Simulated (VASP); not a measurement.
## MgO (Periclase): convergence with the PAW data sets and SCF solver

Aim: find what the PAW data sets and SCF solver change for MgO (Periclase), and what they cost. The atoms are off their equilibrium sites, so that forces can be compared too. The series runs use PBEsol. The PAW data sets tried: minimal 64: Mg O; recommended 54: Mg O; materialsproject 64: Mg_pv O; semicore 64: Mg_sv O; gw 64: Mg_sv_GW O_GW; hard 64: Mg O_h; soft 64: Mg O_s. The SCF solver tried: ALGO = Normal; ALGO = Fast; ALGO = VeryFast; ALGO = All; ALGO = Damped; AMIX = 0.1, BMIX = 0.01; AMIX = 0.8; IMIX = 1, AMIX = 0.2. The atoms of the start are displaced at random from the sites of a Fm-3m cell.

Main program and level: VASP 6.6.1; PBEsol; plane waves and PAW (Mg, O), in the first sound run; inputs show where later runs differ.

The database entry behind the starting cell differs from later determinations by our own check (about 0.1 % long), so it need not match the best structure at ambient conditions.

### 1. Set-up

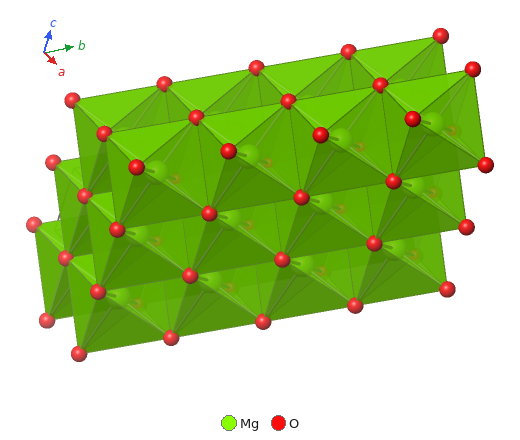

The starting structure, seen slightly off an axis (magnesium green, oxygen red). 2×3×2 cells are drawn. Some periodic images of atoms are drawn too.

Structure file:

```
Mg O
1.0
     0.00000    2.10850    2.10850
     2.10850    0.00000    2.10850
     2.10850    2.10850    0.00000
Mg O
1 1
Direct
  0.97628 0.00678 0.99230
  0.51065 0.49567 0.49691
```

### 2. PAW data sets: minimal 64: Mg O

Data sets differ in which electrons are valence and how hard the partial waves are. PBEsol restores the gradient expansion of exchange and is tuned for the cells of solids.

File INCAR:

```
SYSTEM = MgO
PREC = Accurate
ENCUT = 520
EDIFF = 1E-06
NELM = 100
ISMEAR = -1
SIGMA = 0.05
LREAL = .FALSE.
ALGO = Normal
GGA = PS
NBANDS = 10
LORBIT = 11
LWAVE = .FALSE.
LCHARG = .FALSE.
KPAR = 2
ISIF = 2
```

File POSCAR:

```
MgO
1.0
    0.0000000000      2.1085000000      2.1085000000
    2.1085000000      0.0000000000      2.1085000000
    2.1085000000      2.1085000000      0.0000000000
Mg O
1 1
Direct
   -0.0237230000      0.0067780000     -0.0077010000
    0.5106450000      0.4956740000      0.4969120000
```

File KPOINTS:

```
Automatic mesh
0
Gamma
9 9 9
0 0 0
```

PAW data sets: Mg and O (PBE family, release 64).

Started as:

```console
$ mpirun -np 2 vasp_std
```

The log of the run:

```text
[banner, memory and clock lines left out]
running    2 mpi-ranks, on    1 nodes
 distrk:  each k-point on    1 cores,    2 groups
 distr:  one band on    1 cores,    1 groups

 POSCAR found type information on POSCAR MgO
 POSCAR found :  2 types and       2 ions
|                                                                             |
|               ----> ADVICE to this user running VASP <----                  |
|                                                                             |
|     You enforced a specific xc type in the INCAR file but a different       |
|     [... a line on the potential file left out ...]
|     I HOPE YOU KNOW WHAT YOU ARE DOING!                                     |
|                                                                             |

 LDA part: xc-table for (Slater+PW92), standard interpolation
 POSCAR, INCAR and KPOINTS ok, starting setup
 FFT: planning ... GRIDC
 FFT: planning ... GRID_SOFT
 FFT: planning ... GRID
 WAVECAR not read
 entering main loop
       N       E                     dE             d eps       ncg     rms          rms(c)
DAV:   1     0.119462548024E+02    0.11946E+02   -0.46242E+03  8532   0.706E+02
DAV:   2    -0.133376798765E+02   -0.25284E+02   -0.24516E+02  8332   0.136E+02
DAV:   3    -0.138856735522E+02   -0.54799E+00   -0.54739E+00  8520   0.178E+01
DAV:   4    -0.138869717414E+02   -0.12982E-02   -0.12982E-02  8050   0.980E-01
DAV:   5    -0.138869757394E+02   -0.39980E-05   -0.39980E-05  8178   0.541E-02    0.670E+00
DAV:   6    -0.125251159108E+02    0.13619E+01   -0.79841E+00  7464   0.166E+01    0.221E+00
DAV:   7    -0.125008858113E+02    0.24230E-01   -0.45855E-02  7930   0.214E+00    0.130E+00
DAV:   8    -0.124874254184E+02    0.13460E-01   -0.22984E-02  7430   0.188E+00    0.198E-01
DAV:   9    -0.124872064506E+02    0.21897E-03   -0.34085E-04  8420   0.146E-01    0.122E-01
DAV:  10    -0.124871600697E+02    0.46381E-04   -0.29486E-04  7870   0.143E-01    0.847E-03
DAV:  11    -0.124871594115E+02    0.65825E-06   -0.33380E-06  7836   0.184E-02
   1 F= -.12487159E+02 E0= -.12487159E+02  d E =-.478092E-10
```

The job ended after 9.2 s (2 MPI ranks of Intel Xeon 6975P-C (Granite Rapids), shared host; peak memory 0.39 GiB).

The logs omit lines about the potential files and the build; timing stands in the text.

OUTCAR, selected parts (step 2):

```text
ion  position               nearest neighbor table
   1  0.976  0.007  0.992-   2 2.03   2 2.06   2 2.10   2 2.12   2 2.16   2 2.19
   2  0.511  0.496  0.497-   1 2.03   1 2.06   1 2.10   1 2.12   1 2.16   1 2.19

  LATTYP: Found a face centered cubic cell.
 ALAT       =     4.2170000000

 Subroutine GETGRP returns: Found  1 space group operations
 (whereof  1 operations were pure point group operations)

The static configuration has the point symmetry C_1 .

 Found    365 irreducible k-points:

   k-points           NKPTS =    365   k-points in BZ     NKDIM =    365   number of bands    NBANDS=     10

   dimension x,y,z NGX =    24 NGY =   24 NGZ =   24
   dimension x,y,z NGXF=    48 NGYF=   48 NGZF=   48

   ENCUT  =  520.0 eV  38.22 Ry    6.18 a.u.   5.54  5.54  5.54*2*pi/ulx,y,z

   NELECT =       8.0000    total number of electrons

 k-points in reciprocal lattice and weights: Automatic mesh
   0.00000000  0.00000000  0.00000000       0.001
   0.11111111  0.00000000  0.00000000       0.003
   0.00000000  0.11111111  0.00000000       0.003
   0.00000000  0.00000000  0.11111111       0.003
   0.11111111  0.11111111  0.11111111       0.003
   0.22222222  0.00000000  0.00000000       0.003
   0.00000000  0.22222222  0.00000000       0.003
   0.00000000  0.00000000  0.22222222       0.003
   0.22222222  0.22222222  0.22222222       0.003
[...]
-0.44444444  0.22222222 -0.22222222       0.003
   0.22222222  0.44444444 -0.33333333       0.003

 average (electrostatic) potential at core
       1 -34.6987       2 -69.5910

 E-fermi :   4.0256

 k-point     1 :       0.0000    0.0000    0.0000
  band No.  band energies     occupation
      1     -14.1517      2.00000
      2       3.0178      2.00000
      3       3.0298      2.00000
      4       3.0339      2.00000
      5       7.6298      0.00000
      6      18.6542      0.00000
      7      18.6870      0.00000
      8      18.7091      0.00000
      9      22.4652      0.00000
    ...

 k-point     2 :       0.1111    0.0000    0.0000
  band No.  band energies     occupation
      1     -14.0202      2.00000
      2       2.2380      2.00000
      3       2.9359      2.00000
      4       2.9481      2.00000
      5       8.3900      0.00000
      6      17.2284      0.00000
      7      18.9437      0.00000
      8      18.9779      0.00000
      9      23.5343      0.00000
    ...

 k-point     3 :       0.0000    0.1111    0.0000
  band No.  band energies     occupation
      1     -14.0202      2.00000
      2       2.2274      2.00000
      3       2.9434      2.00000
      4       2.9560      2.00000
      5       8.3866      0.00000
      6      17.1952      0.00000
      7      18.9591      0.00000
      8      18.9985      0.00000
      9      23.5361      0.00000
    ...

  Total       -0.1050878      0.1684922     -0.0136397      0.0075964     -0.0277655      0.0043639
  in kB       -8.9807352     14.3992391     -1.1656427      0.6491836     -2.3728200      0.3729320
  external PRESSURE =       1.4176204 kB  Pullay stress =       0.0000000 kB

  energy-cutoff  :      520.00
  volume of cell :       18.75
      direct lattice vectors                 reciprocal lattice vectors
     0.000000000  2.108500000  2.108500000    -0.237135404  0.237135404  0.237135404
     2.108500000  0.000000000  2.108500000     0.237135404 -0.237135404  0.237135404
     2.108500000  2.108500000  0.000000000     0.237135404  0.237135404 -0.237135404

 POSITION                                       TOTAL-FORCE (eV/Angst)
 -----------------------------------------------------------------------------------
      2.10655      4.15074      2.07277        -0.070272      0.454718      0.258323
      2.09287      2.12443      2.12182         0.070272     -0.454718     -0.258323
 -----------------------------------------------------------------------------------
    total drift:                                0.000069     -0.000223     -0.000104

  FREE ENERGIE OF THE ION-ELECTRON SYSTEM (eV)
  ---------------------------------------------------
  free  energy   TOTEN  =       -12.4871594115 eV

  energy  without entropy=      -12.4871594114  energy(sigma->0) =      -12.48715941

 total charge
# of ion       s       p       d       tot
------------------------------------------
    1        0.151   0.182   0.080   0.413
    2        1.538   3.541   0.000   5.079
--------------------------------------------------
tot          1.688   3.723   0.080   5.492

[... 3 further parts left out ...]
```

The gap is read on the k-mesh alone, so it is an upper bound where the band edges lie off the mesh. The PAW data sets were made with PBE, which is usual practice but a small mismatch for other functionals.

Numbers from this step:

- SCF cycles: 11
- electrons: 8
- bands: 10
- irreducible k-points: 365
- symmetry operations: 1
- free energy (TOTEN): -12.49 eV
- Fermi energy: 4.026 eV
- pressure: 0.1418 GPa
- metallic: no
- valence top at k: 0, 0, 0
- conduction bottom at k: 0, 0, 0
- least direct gap at k: 0, 0, 0
- gap on the k-mesh: 4.596 eV
- least direct gap on the k-mesh: 4.596 eV

The series starts at -6.2436 eV an atom and 0.14 GPa, after 11 cycles in 9.2 s.

### 3. PAW data sets: recommended 54: Mg O

INCAR is that of step 2.

POSCAR is that of step 2.

KPOINTS is that of step 2.

PAW data sets: Mg and O (PBE family, release 54).

Started as:

```console
$ mpirun -np 2 vasp_std
```

The log of the run:

```text
[banner, memory and clock lines left out]
running    2 mpi-ranks, on    1 nodes
[...]
[... a notice as in an earlier step ...]

 LDA part: xc-table for (Slater+PW92), standard interpolation
 POSCAR, INCAR and KPOINTS ok, starting setup
[...]
entering main loop
       N       E                     dE             d eps       ncg     rms          rms(c)
[... 11 cycles as in an earlier step ...]
   1 F= -.12487159E+02 E0= -.12487159E+02  d E =-.478092E-10
```

It took 9.2 s on 2 MPI ranks; peak memory 0.37 GiB.

Parts of OUTCAR (step 3):

```text
[... 6 parts as in an earlier step ...]

[... 1 further part left out ...]
[key lines of the parts left out:]
E-fermi :   4.0256
```

With 8 valence electrons the pressure is 0.14 GPa, +0.00 GPa from the first of the series, after 11 cycles in 9.2 s.

### 4. PAW data sets: materialsproject 64: Mg pv O

This step: PBEsol; plane waves and PAW (Mg_pv, O) (VASP 6.6.1).

INCAR: that of step 3 with these lines changed.

```diff
@@ -2,3 +2,3 @@
 PREC = Accurate
-ENCUT = 520
+ENCUT = 530
 EDIFF = 1E-06
@@ -10,3 +10,3 @@
 GGA = PS
-NBANDS = 10
+NBANDS = 13
 LORBIT = 11
```

POSCAR is that of step 3.

KPOINTS is that of step 3.

PAW data sets: Mg_pv and O (PBE family, release 64).

Started as:

```console
$ mpirun -np 2 vasp_std
```

The log of the run:

```text
[... set-up lines as in an earlier step ...]
 entering main loop
       N       E                     dE             d eps       ncg     rms          rms(c)
DAV:   1     0.930615769346E+02    0.93062E+02   -0.96300E+03  9522   0.130E+03
DAV:   2    -0.107018016345E+02   -0.10376E+03   -0.99010E+02 10555   0.328E+02
DAV:   3    -0.138307946165E+02   -0.31290E+01   -0.31234E+01 11800   0.592E+01
DAV:   4    -0.138448583603E+02   -0.14064E-01   -0.14063E-01 10320   0.429E+00
[...]
DAV:   9    -0.124322712193E+02    0.84343E-03   -0.17602E-03 12075   0.359E-01    0.769E-02
DAV:  10    -0.124323044690E+02   -0.33250E-04   -0.16745E-04  9985   0.136E-01    0.924E-03
DAV:  11    -0.124323050127E+02   -0.54377E-06   -0.24476E-06 11300   0.242E-02
   1 F= -.12432305E+02 E0= -.12432305E+02  d E =-.160623E-10
```

Run time: 11 s. Hardware: 2 MPI ranks; peak memory 0.4 GiB.

OUTCAR, selected parts (step 4):

```text
  Total       -0.0415399      0.2347104      0.0508093      0.0078335     -0.0285709      0.0045359
  in kB       -3.5499739     20.0582068      4.3421275      0.6694427     -2.4416534      0.3876322
  external PRESSURE =       6.9501201 kB  Pullay stress =       0.0000000 kB

 POSITION                                       TOTAL-FORCE (eV/Angst)
 -----------------------------------------------------------------------------------
      2.10655      4.15074      2.07277        -0.071646      0.463571      0.263270
      2.09287      2.12443      2.12182         0.071646     -0.463571     -0.263270
 -----------------------------------------------------------------------------------
    total drift:                               -0.000096      0.001570      0.000495

  FREE ENERGIE OF THE ION-ELECTRON SYSTEM (eV)
  ---------------------------------------------------
  free  energy   TOTEN  =       -12.4323050127 eV

  energy  without entropy=      -12.4323050127  energy(sigma->0) =      -12.43230501

[... 3 further parts left out ...]
[key lines of the parts left out:]
E-fermi :   3.7020
```

With 14 valence electrons the pressure is 0.70 GPa, +0.55 GPa from the first of the series, after 11 cycles in 11 s.

### 5. PAW data sets: semicore 64: Mg sv O

This step: PBEsol; plane waves and PAW (Mg_sv, O) (VASP 6.6.1).

INCAR: that of step 4 with these lines changed.

```diff
@@ -2,3 +2,3 @@
 PREC = Accurate
-ENCUT = 530
+ENCUT = 650
 EDIFF = 1E-06
@@ -10,3 +10,3 @@
 GGA = PS
-NBANDS = 13
+NBANDS = 14
 LORBIT = 11
```

POSCAR is that of step 4.

KPOINTS is that of step 4.

Potentials, in the order of the species: Mg_sv and O (PBE family, release 64).

Started as:

```console
$ mpirun -np 2 vasp_std
```

The log of the run:

```text
[... set-up lines as in an earlier step ...]
 entering main loop
       N       E                     dE             d eps       ncg     rms          rms(c)
DAV:   1     0.136001447727E+03    0.13600E+03   -0.11241E+04 10228   0.159E+03
DAV:   2    -0.816209452101E+01   -0.14416E+03   -0.13719E+03 12196   0.417E+02
DAV:   3    -0.138065235450E+02   -0.56444E+01   -0.56100E+01 14080   0.786E+01
DAV:   4    -0.139084707747E+02   -0.10195E+00   -0.10193E+00 11338   0.983E+00
[...]
DAV:  10    -0.124691617665E+02   -0.76268E-04   -0.23126E-04 11972   0.215E-01    0.199E-02
DAV:  11    -0.124691597023E+02    0.20642E-05   -0.14337E-05 12590   0.535E-02    0.678E-03
DAV:  12    -0.124691599353E+02   -0.23304E-06   -0.95359E-07  8074   0.134E-02
   1 F= -.12469160E+02 E0= -.12469160E+02  d E =-.640418E-10
```

Wall time 29 s (2 MPI ranks); peak memory 0.49 GiB; 56 s of CPU time.

Parts of OUTCAR (step 5):

```text
  Total       -0.1094663      0.1630337     -0.0182568      0.0078250     -0.0282343      0.0044870
  in kB       -9.3549231     13.9327605     -1.5602186      0.6687165     -2.4128834      0.3834555
  external PRESSURE =       1.0058729 kB  Pullay stress =       0.0000000 kB

 POSITION                                       TOTAL-FORCE (eV/Angst)
 -----------------------------------------------------------------------------------
      2.10655      4.15074      2.07277        -0.071008      0.459180      0.261341
      2.09287      2.12443      2.12182         0.071008     -0.459180     -0.261341
 -----------------------------------------------------------------------------------
    total drift:                                0.000317     -0.001545     -0.000437

  FREE ENERGIE OF THE ION-ELECTRON SYSTEM (eV)
  ---------------------------------------------------
  free  energy   TOTEN  =       -12.4691599353 eV

  energy  without entropy=      -12.4691599353  energy(sigma->0) =      -12.46915994

[... 3 further parts left out ...]
[key lines of the parts left out:]
E-fermi :   3.7449
```

With 16 valence electrons the pressure is 0.10 GPa, -0.04 GPa from the first of the series, after 12 cycles in 29 s.

### 6. PAW data sets: GW 64: Mg sv GW O GW

This step: PBEsol; plane waves and PAW (Mg_sv_GW, O_GW) (VASP 6.6.1).

INCAR: that of step 5 with these lines changed.

```diff
@@ -2,3 +2,3 @@
 PREC = Accurate
-ENCUT = 650
+ENCUT = 560
 EDIFF = 1E-06
```

POSCAR is that of step 5.

KPOINTS is that of step 5.

Potentials, in the order of the species: Mg_sv_GW and O_GW (PBE family, release 64).

Started as:

```console
$ mpirun -np 2 vasp_std
```

The log of the run:

```text
[... set-up lines as in an earlier step ...]
 entering main loop
       N       E                     dE             d eps       ncg     rms          rms(c)
DAV:   1     0.124384891800E+03    0.12438E+03   -0.95079E+03 12174   0.246E+03
DAV:   2    -0.217665487674E+02   -0.14615E+03   -0.13387E+03 15244   0.664E+02
DAV:   3    -0.275962081044E+02   -0.58297E+01   -0.58125E+01 13690   0.982E+01
DAV:   4    -0.277230793981E+02   -0.12687E+00   -0.12685E+00 11754   0.170E+01
[...]
DAV:  10    -0.264212533171E+02   -0.10522E-04   -0.13589E-04 12482   0.386E-01    0.290E-02
DAV:  11    -0.264212477188E+02    0.55983E-05   -0.17993E-05 15964   0.120E-01    0.852E-03
DAV:  12    -0.264212481450E+02   -0.42620E-06   -0.72516E-07  7366   0.286E-02
   1 F= -.26421248E+02 E0= -.26421248E+02  d E =-.874987E-10
```

Run time: 15 s. Hardware: 2 MPI ranks; peak memory 0.43 GiB.

From OUTCAR (step 6):

```text
  Total       -0.0998146      0.1691040     -0.0097172      0.0073561     -0.0266679      0.0043537
  in kB       -8.5300966     14.4515248     -0.8304234      0.6286494     -2.2790188      0.3720632
  external PRESSURE =       1.6970016 kB  Pullay stress =       0.0000000 kB

 POSITION                                       TOTAL-FORCE (eV/Angst)
 -----------------------------------------------------------------------------------
      2.10655      4.15074      2.07277        -0.069837      0.452214      0.256556
      2.09287      2.12443      2.12182         0.069837     -0.452214     -0.256556
 -----------------------------------------------------------------------------------
    total drift:                               -0.000069      0.002157      0.000245

  FREE ENERGIE OF THE ION-ELECTRON SYSTEM (eV)
  ---------------------------------------------------
  free  energy   TOTEN  =       -26.4212481450 eV

  energy  without entropy=      -26.4212481449  energy(sigma->0) =      -26.42124814

[... 1 part as in an earlier step ...]

[... 2 further parts left out ...]
[key lines of the parts left out:]
E-fermi :   4.5659
```

With 16 valence electrons the pressure is 0.17 GPa, +0.03 GPa from the first of the series, after 12 cycles in 15 s.

### 7. PAW data sets: hard 64: Mg O h

This step: PBEsol; plane waves and PAW (Mg, O_h) (VASP 6.6.1).

INCAR: that of step 6 with these lines changed.

```diff
@@ -2,3 +2,3 @@
 PREC = Accurate
-ENCUT = 560
+ENCUT = 1000
 EDIFF = 1E-06
@@ -10,3 +10,3 @@
 GGA = PS
-NBANDS = 14
+NBANDS = 10
 LORBIT = 11
```

POSCAR is that of step 6.

KPOINTS is that of step 6.

PAW data sets: Mg and O_h (PBE family, release 64).

Started as:

```console
$ mpirun -np 2 vasp_std
```

The log of the run:

```text
[... set-up lines as in an earlier step ...]
 entering main loop
       N       E                     dE             d eps       ncg     rms          rms(c)
DAV:   1     0.488535693104E+02    0.48854E+02   -0.63915E+03  7324   0.122E+03
DAV:   2    -0.994726284903E+01   -0.58801E+02   -0.55755E+02  9662   0.190E+02
DAV:   3    -0.138586830236E+02   -0.39114E+01   -0.39029E+01  8494   0.543E+01
DAV:   4    -0.138777467366E+02   -0.19064E-01   -0.19061E-01  8218   0.417E+00
[...]
DAV:   9    -0.124956326913E+02    0.42980E-03   -0.50685E-04  8514   0.217E-01    0.183E-01
DAV:  10    -0.124954558977E+02    0.17679E-03   -0.67146E-04  8036   0.245E-01    0.925E-03
DAV:  11    -0.124954561002E+02   -0.20254E-06   -0.54672E-06  7808   0.281E-02
   1 F= -.12495456E+02 E0= -.12495456E+02  d E =-.463386E-10
```

Run time: 25 s. Hardware: 2 MPI ranks; peak memory 0.65 GiB; 48 s of CPU time.

OUTCAR, selected parts (step 7):

```text
  Total       -0.0925936      0.1797991     -0.0015946      0.0075603     -0.0277279      0.0043657
  in kB       -7.9129951     15.3655230     -0.1362751      0.6460962     -2.3696075      0.3730863
  external PRESSURE =       2.4387509 kB  Pullay stress =       0.0000000 kB

 POSITION                                       TOTAL-FORCE (eV/Angst)
 -----------------------------------------------------------------------------------
      2.10655      4.15074      2.07277        -0.069986      0.453152      0.257400
      2.09287      2.12443      2.12182         0.069986     -0.453152     -0.257400
 -----------------------------------------------------------------------------------
    total drift:                                0.000167     -0.000983     -0.000632

  FREE ENERGIE OF THE ION-ELECTRON SYSTEM (eV)
  ---------------------------------------------------
  free  energy   TOTEN  =       -12.4954561002 eV

  energy  without entropy=      -12.4954561002  energy(sigma->0) =      -12.49545610

[... 1 part as in an earlier step ...]

[... 2 further parts left out ...]
[key lines of the parts left out:]
E-fermi :   4.4343
```

With 8 valence electrons the pressure is 0.24 GPa, +0.10 GPa from the first of the series, after 11 cycles in 25 s.

(Continued in part 2 of 3.)

[Lines on the potential files, build, host, timing and source positions are cut from VASP's logs without a mark.]

[Logs are printed without paths, hosts, clocks, repeated set-up lines and the standing remarks that a program may print on its own settings, such as how far it seeks lower states.]

[Hosts, paths, dates, database ids (printed as entryN), source tags and the programs' standing remarks are cut or masked in the printed files.]

[A measured line is paired with the nearest computed mode of its activity, which favours agreement.]

[In band tables of VASP the shares of atoms and orbitals are scaled to a sum of 1 inside the atoms' spheres.]
